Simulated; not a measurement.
# Run report: C, single-point calculation

C (4 atoms in the cell), computed with DFT PBE, scalar-relativistic, plane waves, PAW, PAW set soft_1, no spin polarisation.

The structure derives from a Materials Project entry.

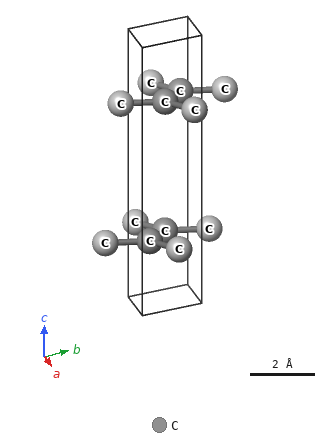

Fig. 1: The input geometry (ball-and-stick view of the cell of the calculation, seen slightly off an axis; neighbours outside the cell are drawn fainter). An atom can appear more than once, as a periodic image.

### The input
```yaml
crystal:
  lattice:
    - [1.2332770792, -2.1360444277, 0.0]
    - [1.2332770792, 2.1360444277, 0.0]
    - [0.0, 0.0, 8.7070252276]
  atoms:
    - { symbol: C, position: [0.163293795, 0.836706205, 0.7404971551] }
    - { symbol: C, position: [0.5033720277, 0.4966279723, 0.2595024195] }
    - { symbol: C, position: [0.836706205, 0.163293795, 0.2595028449] }
    - { symbol: C, position: [0.4966279723, 0.5033720277, 0.7404975805] }
basis:
  ecutwfc: 520.0
kpoints:
  mp_grid: { grid: [18, 18, 6] }
hamiltonian:
  xc: pbe
  pseudopotentials: { kind: paw, paw: { folder: soft_1 } }
scf:
  occupations: { method: gaussian, width: 0.15 }
output:
  forces: true
  stress: true
  eigenvalues: true
  write_density: true
  write_potential: true
  elf: true
  volumetric_format: npy
```

Launched with:
```bash
dft run input.yaml --threads 4 --pin off --max-ram 8192MiB --backend cpu --events-out ev --progress --plain --runs-dir out
```

### Output
```
Engine: dft, x86_64-unknown-linux-gnu
Pseudopotentials: kind: paw
Pseudopotential: C, paw, valence charge 4, recommended cutoff 420 eV (normal), [file]
Functional definition: PBE
  parameter kappa = 0.804
  parameter beta = 0.06672455060314922
  exchange = pbe_x(kappa = kappa, mu = beta*pi^2/3)
  correlation = pbe_c(beta = beta)
Crystal: 4 atoms, lattice volume = 45.874 Å³
Basis set: ecut = 520 eV, 1227 PW (Γ), exchange–correlation on 40×40×144 points (8 copies of the dense FFT grid, shifted against one another)
Bands: 12, of which v1, the nominal top of the filled ones, is band 8 counted from 1 (7 counted from 0)
Symmetry: 4 space group operations
Space group: C2/m (ITA 12), of the structure as read, at distance tolerance 3.6e-5 Å
k-points: 524 of 1944
Non-local potential: C, projectors of the file, l = 0: 2, l = 1: 2, l = 2: 1
PAW form: soft (Blöchl's): semilocal exchange-correlation on the pseudo side does not see the compensation charge
PAW one-centre angular grid: C, 110 points (default); XC on 64 Gauss nodes
Initial density: superposition of atomic densities (chi_scale 0.1, normalization cell)
Initial wavefunctions: pseudopotential atomic-orbital guess
Functional: x = pbe(κ = 0.804, μ = 0.2195149727645171), c = pbe(β = 0.06672455060314922)
SCF iter   1: F=—  HF=-1006.057701 eV  |F-HF|=—  |Δ(HF+E_count)|=         —  Δρ=1.12e-1  dr2=5.26e0  ethr=3.10e-3  ⟨swp⟩=5.5  Hψ=38065  notcnv=0
preconditioner: auto → LDOS  [metal: Δε(μ)=0.001 eV  Ē_g=16.275 eV  σ=0.150 eV  W_gap=0.00  n_scr=6 (ndim 8)  ℏωp=21.9 eV  f_vac=0.153  D(μ)=0.17/eV (n_scr^D=2)  β→1.0]
SCF iter   2: F=—  HF=-1004.182155 eV  |F-HF|=—  |Δ(HF+E_count)|=    1.88e0  Δρ=4.10e-2  dr2=8.62e-1  ethr=3.10e-3  ⟨swp⟩=3.7  Hψ=20928  notcnv=0
SCF iter   3: F=—  HF=-1003.781073 eV  |F-HF|=—  |Δ(HF+E_count)|=   4.01e-1  Δρ=2.42e-3  dr2=2.83e-3  ethr=3.10e-3  ⟨swp⟩=2.9  Hψ=17095  notcnv=0
SCF iter   4: F=—  HF=-1003.780280 eV  |F-HF|=—  |Δ(HF+E_count)|=   7.93e-4  Δρ=1.02e-3  dr2=6.34e-4  ethr=1.77e-5  ⟨swp⟩=2.2  Hψ=11522  notcnv=0
SCF iter   5: F=—  HF=-1003.780123 eV  |F-HF|=—  |Δ(HF+E_count)|=   1.57e-4  Δρ=2.43e-4  dr2=3.13e-5  ethr=3.96e-6  ⟨swp⟩=2.2  Hψ=9721  notcnv=0
SCF iter   6: F=—  HF=-1003.780117 eV  |F-HF|=—  |Δ(HF+E_count)|=   5.76e-6  Δρ=4.50e-5  dr2=8.11e-7  ethr=1.95e-7  ⟨swp⟩=2.2  Hψ=9114  notcnv=0
SCF iter   7: F=-1003.780117 eV  HF=-1003.780117 eV  |F-HF|=9.89e-9  |Δ(HF+E_count)|=   3.70e-9  Δρ=4.91e-6  dr2=1.79e-8  ethr=6.25e-10  ⟨swp⟩=11.6  Hψ=55906  notcnv=0
SCF 1 converged in 7 iterations: F = -1003.780117 eV  dr2 = 1.79e-8
  greatest PAW one-centre occupation: 0.673 electrons in one spin orbital (limit 2), on the C atom at site 3 (counted from 0), in its partial waves of l = 0
SCF converged after 7 iterations
Free energy (F): -1003.780117 eV
Harris-Foulkes:  -1003.780117 eV  (|F-HF|=9.89e-9)
Internal energy: -1003.778307 eV  (E = F + TS)
E sigma→0 (E₀):  -1003.779212 eV
Entropy (-TS):   -0.001810 eV (-0.453 meV/atom)
Fermi energy:    4.434539 eV
--- Per-component energies (eV) ---
  E_band       = -75.385876
  E_kinetic    = 353.602419
  E_local      = -917.173823  (includes V_loc(G=0)·N_el)
  E_nonlocal   = 93.814602
  E_hartree    = 328.406003
  E_xc         = -187.665640
  E_vxc        = -231.063377  (∫ρ·V_xc dr)
  E_paw        = -400.406459  (= ΣΔE_a)
  E_vpaw       = -31.375819  (= ΣTr[D̂ρ^β])
  E_aug_tail   = 0.000001  (compensation charges beyond the density's cutoff)
  E_ewald      = -274.355411
  E_smearing   = -0.001810  (= −TS)
  E_closure    = 0.000000  (closes the sum)
  Σ components = -1003.780117   (vs F -1003.780117, Δ=0.00e0)
--- Forces (eV/Å), atoms counted from 1 ---
  atom   1  C      0.00000000     0.00002377     0.00255045
  atom   2  C      0.00000000     0.00008149    -0.00135902
  atom   3  C      0.00000000    -0.00002377    -0.00255045
  atom   4  C      0.00000000    -0.00008149     0.00135902
  max |Σ_I F_I| component: 0.00e0 eV/Å
--- Stress (GPa, compression-positive) ---
       -0.012850       0.000000       0.000000
        0.000000       0.002547      -0.000457
        0.000000      -0.000457       0.020767
  P = ⅓ Tr σ = 0.0035 GPa (0.035 kbar)
--- Band table (eV; the first three rows and the last of 524) ---
  k-point 0: bands = ["-15.1000", "-15.0688", "-3.3944", "-2.9621", "1.3911", "1.3914", "1.3921", "1.3922", "7.4651", "10.6152", "12.7579", "12.7586"]
  k-point 1: bands = ["-15.0983", "-15.0706", "-3.3693", "-2.9912", "1.3911", "1.3914", "1.3920", "1.3922", "7.6052", "10.2330", "12.7581", "12.7589"]
  k-point 2: bands = ["-15.0937", "-15.0752", "-3.3021", "-3.0664", "1.3913", "1.3915", "1.3919", "1.3921", "8.0081", "9.4601", "12.7588", "12.7594"]
  k-point 523: bands = ["-9.8475", "-9.8432", "-8.8110", "-8.8076", "-1.9970", "-1.9955", "2.0538", "2.0938", "6.0898", "6.1368", "11.7927", "11.8090"]
```

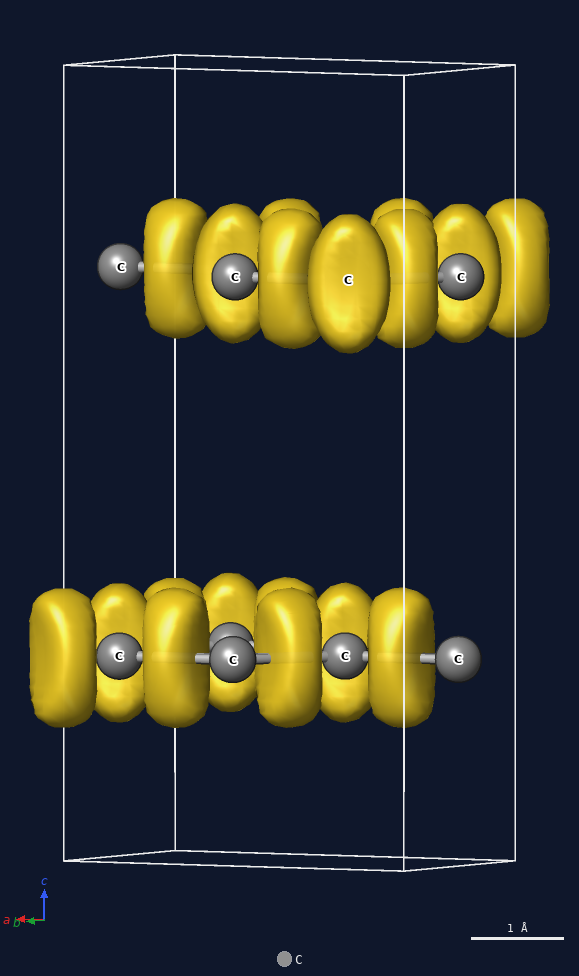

Fig. 2: Isosurface of the electron localisation function at 0.75 (yellow), seen at an oblique angle. Core shells and regions of very low density are left out. Sticks mark near contacts. The outline is the cell set on symmetry axes. Along the contacts the grid gives the following. Core electrons are frozen (PAW), so the fields are smoothed inside the atomic spheres.

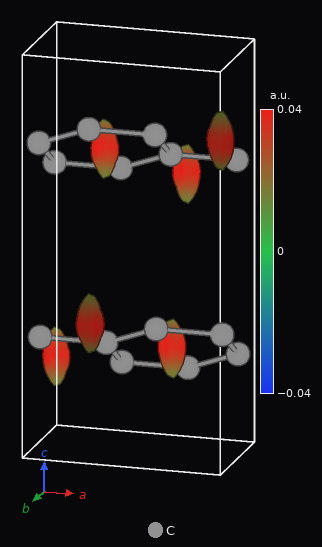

Fig. 3: Non-covalent interaction (NCI) plot: the surface where the reduced density gradient is 0.6, for densities under 0.05 a.u., coloured by sign(λ₂)ρ; seen at an oblique angle. The outline is the cell set on symmetry axes.

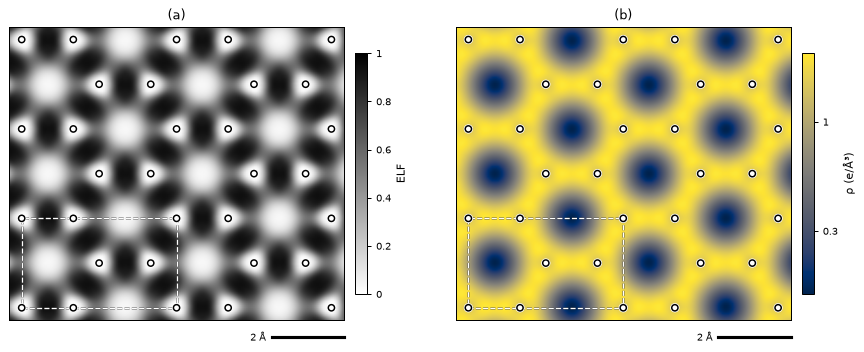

Fig. 4: (a) electron localisation function; (b) valence electron density on the (001) plane of the conventional cell. Circles mark the nuclei in the plane (C). C–C (1.42 Å): ρ at the midpoint is about 2 e/Å³, a local maximum along the line; the ELF peaks at about 0.95 between the atoms (localised, shared-pair bonding). Away from the nuclei the density in this plane falls to 0.15 e/Å³ at its lowest.

### Key numbers

```csv
quantity,value
outcome,converged
space group (tolerance 0.01 Å),C2/m (12)
electrons treated,16
free energy,−1003.7801 eV
Fermi energy,4.435 eV
gap on the k-point mesh,none (metallic)
pressure,0.00 GPa
largest force (length of the vector),0.003 eV/Å
hardware,"4 threads of Intel Xeon @ 2.50GHz (Skylake/Cascade Lake), 12 GiB of memory available, shared host"
wall time,9.2 s (CPU time 35 s)
peak memory,0.68 GiB
```
